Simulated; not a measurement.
## Molecular dynamics, with input and output: CH5AlBNO (part 1 of 2)

CH5AlBNO, SMILES N[BH][Al]1[CH2][O]1, computed with RKS PBE-d4/6-31G*.

The geometry comes from this level: PBE0-D4/def2-TZVP. Figures and captions count atoms from 1; the log counts them from 0 in places.

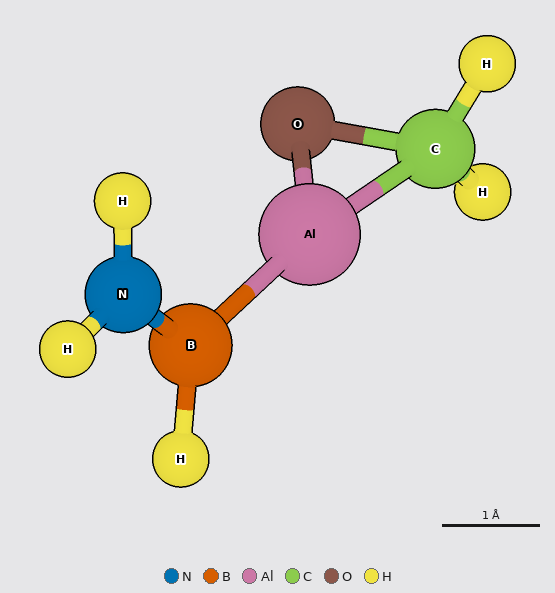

The structure as given in the input (ball-and-stick view, seen at a tilt). Sticks mark near contacts.

## Input file
```yaml
crystal:
  periodic: [false, false, false]
  atoms:
    - {symbol: N, position_ang: [-1.733462, -1.681461, 0.263282]}
    - {symbol: B, position_ang: [-0.397377, -1.411589, 0.508625]}
    - {symbol: Al, position_ang: [0.551257, 0.401107, -0.041354]}
    - {symbol: C, position_ang: [1.426628, 2.065807, -0.273242]}
    - {symbol: O, position_ang: [1.145835, 1.209051, -1.438871]}
    - {symbol: H, position_ang: [-2.167777, -2.548393, 0.540145]}
    - {symbol: H, position_ang: [-2.367238, -1.062843, -0.213576]}
    - {symbol: H, position_ang: [0.230149, -2.258757, 1.081914]}
    - {symbol: H, position_ang: [0.900149, 3.020808, -0.315630]}
    - {symbol: H, position_ang: [2.494936, 2.215171, -0.108391]}
basis:
  gaussian: {orbitals: "6-31G*"}
hamiltonian: {xc: {name: PBE}, dispersion: d4}
md: {timestep: 0.5 fs, n_steps: 50, ensemble: nvt_langevin, temperature: 700, initial_velocities: maxwell_boltzmann, friction: 0.01, seed: 553}
```

Launched with:
```bash
dft run in.yaml --threads 2 --pin off --events-out ev --progress --plain --max-ram 4352MiB
```

## What the program printed
```
Functional definition: PBE
  name "PBE"
  cite "Perdew, Burke & Ernzerhof, Phys. Rev. Lett. 77, 3865 (1996) doi:10.1103/PhysRevLett.77.3865"
  parent pbe
  parameter kappa = 0.804
  parameter beta = 0.06672455060314922
  exchange = pbe_x(kappa = kappa, mu = beta*pi^2/3)
  correlation = pbe_c(beta = beta)
1047 factors; their error is unknown
mean field evaluation 1: about -11902.7573 eV, gradient 8.2e1 eV
mean field evaluation 2: about -11770.6272 eV, gradient 2.2e2 eV
mean field evaluation 4: about -11917.2372 eV, gradient 1.7e1 eV
mean field evaluation 8: about -11917.7911 eV, gradient 8.1e-1 eV
mean field evaluation 16: about -11917.7361 eV, gradient 1.8e-3 eV
mean field -11917.73605458 eV, -437.9687218744 hartree, gradient 1.4e-5 eV, S^2 0.000000; 0 other end points of the search recorded, 0 dependent functions left out
the calculation of the forces begins
reference -11917.73609805 eV, -437.9687234717 hartree; 22, 22 occupied and 67, 67 virtual orbitals, 1047 factors
md step     0: t =     0.00 fs  T =   630.0 K  F+E_penalty+E_count = -11917.89683379 eV  E_kin = 0.814338 eV  (29 SCF iters)
these checks for a lower state are left out or cut short: starts, cluster_reference, orbital_swaps, neighbouring_geometries, increment
1047 factors; their error is unknown
mean field -11917.72106303 eV, -437.9681709450 hartree, gradient 1.4e-5 eV, S^2 0.000000; 0 other end points of the search recorded, 0 dependent functions left out
the calculation of the forces begins
reference -11917.72110651 eV, -437.9681725426 hartree; 22, 22 occupied and 67, 67 virtual orbitals, 1047 factors
md step     1: t =     0.50 fs  T =   620.7 K  F+E_penalty+E_count = -11917.88182326 eV  E_kin = 0.802359 eV  (31 SCF iters, 3 dispersion substeps)
[... from here on the SCF iterations and repeated set-up lines of each step are left out, up to the last step ...]
md step     2: t =     1.00 fs  T =   630.1 K  F+E_penalty+E_count = -11917.86178087 eV  E_kin = 0.814500 eV  (31 SCF iters, 3 dispersion substeps)
md step     3: t =     1.50 fs  T =   620.3 K  F+E_penalty+E_count = -11917.84633720 eV  E_kin = 0.801750 eV  (31 SCF iters, 3 dispersion substeps)
md step     4: t =     2.00 fs  T =   619.7 K  F+E_penalty+E_count = -11917.83784732 eV  E_kin = 0.800991 eV  (31 SCF iters, 3 dispersion substeps)
md step     5: t =     2.50 fs  T =   602.7 K  F+E_penalty+E_count = -11917.83057555 eV  E_kin = 0.779082 eV  (31 SCF iters, 3 dispersion substeps)
md step     6: t =     3.00 fs  T =   620.7 K  F+E_penalty+E_count = -11917.82058922 eV  E_kin = 0.802283 eV  (31 SCF iters, 3 dispersion substeps)
md step     7: t =     3.50 fs  T =   615.4 K  F+E_penalty+E_count = -11917.80503153 eV  E_kin = 0.795493 eV  (31 SCF iters, 3 dispersion substeps)
md step     8: t =     4.00 fs  T =   599.8 K  F+E_penalty+E_count = -11917.78142327 eV  E_kin = 0.775284 eV  (31 SCF iters, 3 dispersion substeps)
md step     9: t =     4.50 fs  T =   592.9 K  F+E_penalty+E_count = -11917.74951971 eV  E_kin = 0.766352 eV  (31 SCF iters, 3 dispersion substeps)
md step    10: t =     5.00 fs  T =   578.6 K  F+E_penalty+E_count = -11917.71439015 eV  E_kin = 0.747952 eV  (31 SCF iters, 3 dispersion substeps)
md step    11: t =     5.50 fs  T =   546.4 K  F+E_penalty+E_count = -11917.68349573 eV  E_kin = 0.706318 eV  (31 SCF iters, 3 dispersion substeps)
md step    12: t =     6.00 fs  T =   513.6 K  F+E_penalty+E_count = -11917.66359714 eV  E_kin = 0.663851 eV  (31 SCF iters, 3 dispersion substeps)
md step    13: t =     6.50 fs  T =   515.1 K  F+E_penalty+E_count = -11917.65405417 eV  E_kin = 0.665840 eV  (31 SCF iters, 3 dispersion substeps)
md step    14: t =     7.00 fs  T =   522.5 K  F+E_penalty+E_count = -11917.65073811 eV  E_kin = 0.675423 eV  (31 SCF iters, 3 dispersion substeps)
md step    15: t =     7.50 fs  T =   539.2 K  F+E_penalty+E_count = -11917.64988517 eV  E_kin = 0.696993 eV  (31 SCF iters, 3 dispersion substeps)
md step    16: t =     8.00 fs  T =   528.3 K  F+E_penalty+E_count = -11917.64652015 eV  E_kin = 0.682867 eV  (31 SCF iters, 3 dispersion substeps)
md step    17: t =     8.50 fs  T =   514.1 K  F+E_penalty+E_count = -11917.63547894 eV  E_kin = 0.664578 eV  (31 SCF iters, 3 dispersion substeps)
md step    18: t =     9.00 fs  T =   534.8 K  F+E_penalty+E_count = -11917.61157247 eV  E_kin = 0.691327 eV  (30 SCF iters, 3 dispersion substeps)
md step    19: t =     9.50 fs  T =   505.7 K  F+E_penalty+E_count = -11917.57643191 eV  E_kin = 0.653605 eV  (31 SCF iters, 3 dispersion substeps)
md step    20: t =    10.00 fs  T =   457.2 K  F+E_penalty+E_count = -11917.53823887 eV  E_kin = 0.591025 eV  (32 SCF iters, 3 dispersion substeps)
md step    21: t =    10.50 fs  T =   401.9 K  F+E_penalty+E_count = -11917.50987939 eV  E_kin = 0.519485 eV  (32 SCF iters, 3 dispersion substeps)
md step    22: t =    11.00 fs  T =   437.1 K  F+E_penalty+E_count = -11917.49698906 eV  E_kin = 0.564979 eV  (32 SCF iters, 3 dispersion substeps)
md step    23: t =    11.50 fs  T =   451.3 K  F+E_penalty+E_count = -11917.49423699 eV  E_kin = 0.583335 eV  (33 SCF iters, 3 dispersion substeps)
md step    24: t =    12.00 fs  T =   493.7 K  F+E_penalty+E_count = -11917.49278977 eV  E_kin = 0.638163 eV  (33 SCF iters, 3 dispersion substeps)
md step    25: t =    12.50 fs  T =   448.9 K  F+E_penalty+E_count = -11917.48246951 eV  E_kin = 0.580290 eV  (32 SCF iters, 3 dispersion substeps)
md step    26: t =    13.00 fs  T =   453.0 K  F+E_penalty+E_count = -11917.46183814 eV  E_kin = 0.585563 eV  (32 SCF iters, 3 dispersion substeps)
md step    27: t =    13.50 fs  T =   430.7 K  F+E_penalty+E_count = -11917.43922998 eV  E_kin = 0.556694 eV  (32 SCF iters, 3 dispersion substeps)
md step    28: t =    14.00 fs  T =   412.9 K  F+E_penalty+E_count = -11917.42494628 eV  E_kin = 0.533701 eV  (33 SCF iters, 3 dispersion substeps)
md step    29: t =    14.50 fs  T =   445.2 K  F+E_penalty+E_count = -11917.42458974 eV  E_kin = 0.575475 eV  (34 SCF iters, 3 dispersion substeps)
md step    30: t =    15.00 fs  T =   490.4 K  F+E_penalty+E_count = -11917.44170056 eV  E_kin = 0.633843 eV  (33 SCF iters, 3 dispersion substeps)
md step    31: t =    15.50 fs  T =   467.8 K  F+E_penalty+E_count = -11917.47227566 eV  E_kin = 0.604702 eV  (32 SCF iters, 3 dispersion substeps)
md step    32: t =    16.00 fs  T =   509.8 K  F+E_penalty+E_count = -11917.50815770 eV  E_kin = 0.659019 eV  (32 SCF iters, 3 dispersion substeps)
md step    33: t =    16.50 fs  T =   522.5 K  F+E_penalty+E_count = -11917.54181969 eV  E_kin = 0.675438 eV  (32 SCF iters, 3 dispersion substeps)
md step    34: t =    17.00 fs  T =   549.1 K  F+E_penalty+E_count = -11917.56914020 eV  E_kin = 0.709788 eV  (32 SCF iters, 3 dispersion substeps)
md step    35: t =    17.50 fs  T =   557.9 K  F+E_penalty+E_count = -11917.58676887 eV  E_kin = 0.721189 eV  (31 SCF iters, 3 dispersion substeps)
md step    36: t =    18.00 fs  T =   566.2 K  F+E_penalty+E_count = -11917.59389190 eV  E_kin = 0.731809 eV  (31 SCF iters, 3 dispersion substeps)
md step    37: t =    18.50 fs  T =   586.3 K  F+E_penalty+E_count = -11917.60051099 eV  E_kin = 0.757847 eV  (30 SCF iters, 3 dispersion substeps)
md step    38: t =    19.00 fs  T =   596.2 K  F+E_penalty+E_count = -11917.61410110 eV  E_kin = 0.770650 eV  (32 SCF iters, 3 dispersion substeps)
md step    39: t =    19.50 fs  T =   587.3 K  F+E_penalty+E_count = -11917.63188167 eV  E_kin = 0.759181 eV  (31 SCF iters, 3 dispersion substeps)
md step    40: t =    20.00 fs  T =   590.8 K  F+E_penalty+E_count = -11917.65127479 eV  E_kin = 0.763630 eV  (32 SCF iters, 3 dispersion substeps)
md step    41: t =    20.50 fs  T =   623.1 K  F+E_penalty+E_count = -11917.67206750 eV  E_kin = 0.805375 eV  (32 SCF iters, 3 dispersion substeps)
md step    42: t =    21.00 fs  T =   655.1 K  F+E_penalty+E_count = -11917.68631951 eV  E_kin = 0.846809 eV  (32 SCF iters, 3 dispersion substeps)
md step    43: t =    21.50 fs  T =   677.2 K  F+E_penalty+E_count = -11917.68822838 eV  E_kin = 0.875318 eV  (32 SCF iters, 3 dispersion substeps)
md step    44: t =    22.00 fs  T =   647.9 K  F+E_penalty+E_count = -11917.67667996 eV  E_kin = 0.837417 eV  (32 SCF iters, 3 dispersion substeps)
md step    45: t =    22.50 fs  T =   597.1 K  F+E_penalty+E_count = -11917.65714050 eV  E_kin = 0.771811 eV  (32 SCF iters, 3 dispersion substeps)
md step    46: t =    23.00 fs  T =   569.1 K  F+E_penalty+E_count = -11917.63985463 eV  E_kin = 0.735644 eV  (32 SCF iters, 3 dispersion substeps)
md step    47: t =    23.50 fs  T =   523.2 K  F+E_penalty+E_count = -11917.63236054 eV  E_kin = 0.676245 eV  (32 SCF iters, 3 dispersion substeps)
md step    48: t =    24.00 fs  T =   540.6 K  F+E_penalty+E_count = -11917.63944993 eV  E_kin = 0.698745 eV  (32 SCF iters, 3 dispersion substeps)
md step    49: t =    24.50 fs  T =   560.3 K  F+E_penalty+E_count = -11917.66182427 eV  E_kin = 0.724274 eV  (32 SCF iters, 3 dispersion substeps)
these checks for a lower state are left out or cut short: starts, cluster_reference, orbital_swaps, neighbouring_geometries, increment
1047 factors; their error is unknown
mean field -11917.53540138 eV, -437.9613480050 hartree, gradient 1.8e-5 eV, S^2 0.000000; 0 other end points of the search recorded, 0 dependent functions left out
the calculation of the forces begins
reference -11917.53544390 eV, -437.9613495678 hartree; 22, 22 occupied and 67, 67 virtual orbitals, 1047 factors
1047 factors; their error is unknown
mean field evaluation 416: about -11917.5354 eV, gradient 1.8e-5 eV
mean field -11917.53540138 eV, -437.9613480050 hartree, gradient 1.8e-5 eV, S^2 0.000000; 1 other end points of the search recorded, 0 dependent functions left out
the calculation of the forces begins
reference -11917.53544390 eV, -437.9613495678 hartree; 22, 22 occupied and 67, 67 virtual orbitals, 1047 factors
md step    50: t =    25.00 fs  T =   577.7 K  F+E_penalty+E_count = -11917.69225782 eV  E_kin = 0.746700 eV  (30 SCF iters, 3 dispersion substeps)
```

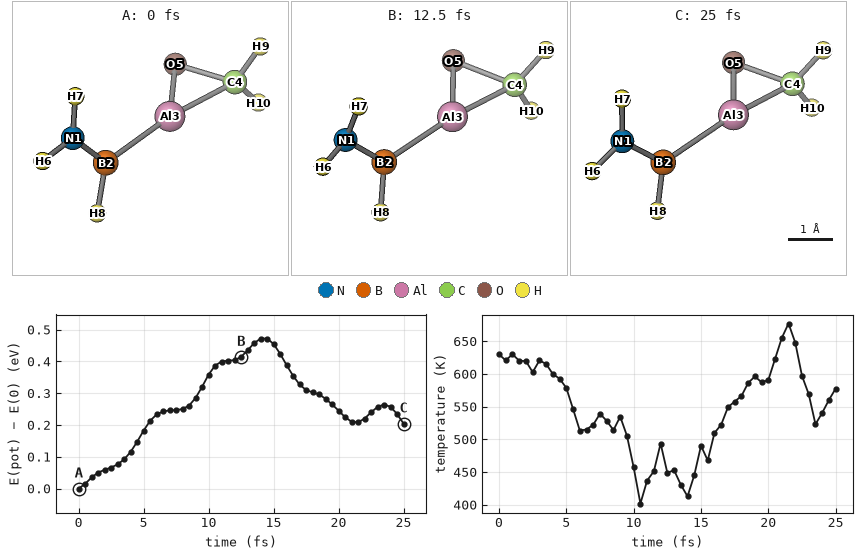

Frames of the molecular dynamics (ball-and-stick, seen at a tilt) above the curves, on which the letters mark them. The trajectory kept here has 51 frames over 25 fs. The temperature starts at 630 K, ranges from 402 to 677 K and averages 546 K over the second half. The potential energy ends 0.205 eV above its first value. After an unweighted best fit of the last frame on the first, the root-mean-square displacement is 0.22 Å.

```
Total energy: -11917.69230034 eV, -437.9671139356 hartree
Atom 0 at    -1.861512    -1.762020     0.347826 Å, force     0.301310     0.462752     0.178802 eV/Å
Atom 1 at    -0.517520    -1.343923     0.600659 Å, force    -1.095071     0.612495    -1.023551 eV/Å
Atom 2 at     0.483467     0.532738     0.018520 Å, force     0.254114    -0.037425    -0.170924 eV/Å
Atom 3 at     1.753348     1.964148    -0.549633 Å, force    -1.429451     0.761717     0.826081 eV/Å
Atom 4 at     1.124195     1.147309    -1.547953 Å, force     0.074030    -0.600060    -0.143582 eV/Å
Atom 5 at    -2.146386    -2.698995     0.713613 Å, force    -0.131503     0.959395    -0.549768 eV/Å
Atom 6 at    -2.613762    -1.177328    -0.117293 Å, force     1.075781    -1.069624     0.780937 eV/Å
Atom 7 at     0.218573    -2.122077     1.107748 Å, force     0.230445    -0.410464     0.368881 eV/Å
Atom 8 at     1.347250     3.008607    -0.542703 Å, force     0.360919    -0.373021     0.033066 eV/Å
Atom 9 at     2.837095     1.954726    -0.411597 Å, force     0.359427    -0.305764    -0.299942 eV/Å
Dipole moment:    -0.716302    -0.456399     0.380902 e Å
```

## Trajectory as extended XYZ (Å, eV, eV/Å), 21 of the 51 frames kept, from step=0 to step=50
```
10
Properties=species:S:1:pos:R:3:forces:R:3 step=0 time_fs=0.0 energy=-11917.89683 temperature=630.0
N    -1.7335   -1.6815    0.2633    0.0404   0.0429   0.0173
B    -0.3974   -1.4116    0.5086    0.4807   0.2049  -0.0488
Al    0.5513    0.4011   -0.0414   -0.5779  -0.8744   0.8820
C     1.4266    2.0658   -0.2732    0.1496   0.3212   0.1048
O     1.1458    1.2091   -1.4389    0.2493   0.2022  -1.0273
H    -2.1678   -2.5484    0.5401   -0.2653  -0.4859   0.1637
H    -2.3672   -1.0628   -0.2136   -0.3834   0.3384  -0.2787
H     0.2301   -2.2588    1.0819    0.1151  -0.1524   0.1127
H     0.9001    3.0208   -0.3156   -0.1861   0.3413   0.0024
H     2.4949    2.2152   -0.1084    0.3778   0.0617   0.0719
10
Properties=species:S:1:pos:R:3:forces:R:3 step=2 time_fs=1.0 energy=-11917.86178 temperature=630.1
N    -1.7368   -1.6910    0.2615    0.6761   0.5696  -0.0005
B    -0.4055   -1.4049    0.5108    0.7487  -0.0579   0.2189
Al    0.5479    0.4075   -0.0366   -0.5404  -0.7761   0.6352
C     1.4382    2.0614   -0.2763   -0.7785   0.4983  -0.1667
O     1.1478    1.2043   -1.4512    0.1988   0.1983  -0.6333
H    -2.1577   -2.5379    0.5632   -0.6591  -1.0781   0.3435
H    -2.3621   -1.0451   -0.1725   -0.7060   0.4394  -0.4632
H     0.2322   -2.2508    1.1112   -0.0640   0.0918  -0.1185
H     0.9352    3.0408   -0.3216   -0.1187   0.0043  -0.0032
H     2.4844    2.1946   -0.1130    1.2430   0.1104   0.1879
10
Properties=species:S:1:pos:R:3:forces:R:3 step=5 time_fs=2.5 energy=-11917.83058 temperature=602.7
N    -1.7412   -1.7046    0.2593    0.1724   0.7641  -0.0795
B    -0.4172   -1.3946    0.5164    1.0472  -0.4088   0.5664
Al    0.5428    0.4169   -0.0287   -0.4775  -0.6308   0.2398
C     1.4520    2.0558   -0.2816   -1.2202   0.8523  -0.4411
O     1.1512    1.1965   -1.4723    0.1220   0.2273   0.0203
H    -2.1604   -2.5492    0.6058   -0.5272  -0.4976   0.1175
H    -2.3661   -1.0035   -0.1235   -0.4217  -0.2450  -0.1937
H     0.2317   -2.2388    1.1547   -0.2610   0.3764  -0.4131
H     0.9811    3.0714   -0.3272    0.0341  -0.5313  -0.0234
H     2.4928    2.1608   -0.1090    1.5318   0.0933   0.2069
10
Properties=species:S:1:pos:R:3:forces:R:3 step=8 time_fs=4.0 energy=-11917.78142 temperature=599.8
N    -1.7447   -1.7163    0.2570   -1.0355   0.7404   0.0303
B    -0.4281   -1.3854    0.5230    1.2111  -0.4900   0.7456
Al    0.5397    0.4268   -0.0194   -0.4298  -0.5349  -0.1305
C     1.4638    2.0519   -0.2889   -0.2494   0.9047  -0.4614
O     1.1550    1.1901   -1.4931    0.0168   0.2641   0.6154
H    -2.1684   -2.5743    0.6497   -0.0777   0.6087  -0.3642
H    -2.3891   -0.9614   -0.0745    0.2587  -1.2733   0.1599
H     0.2279   -2.2155    1.1894   -0.3161   0.4323  -0.5581
H     1.0237    3.0861   -0.3265    0.0444  -0.6717  -0.0802
H     2.5319    2.1298   -0.1063    0.5774   0.0199   0.0433
```

The run behind this (10 atoms in its input) took 81 s on 2 threads of Arm Neoverse V1. The host was shared, and the program was a development build.
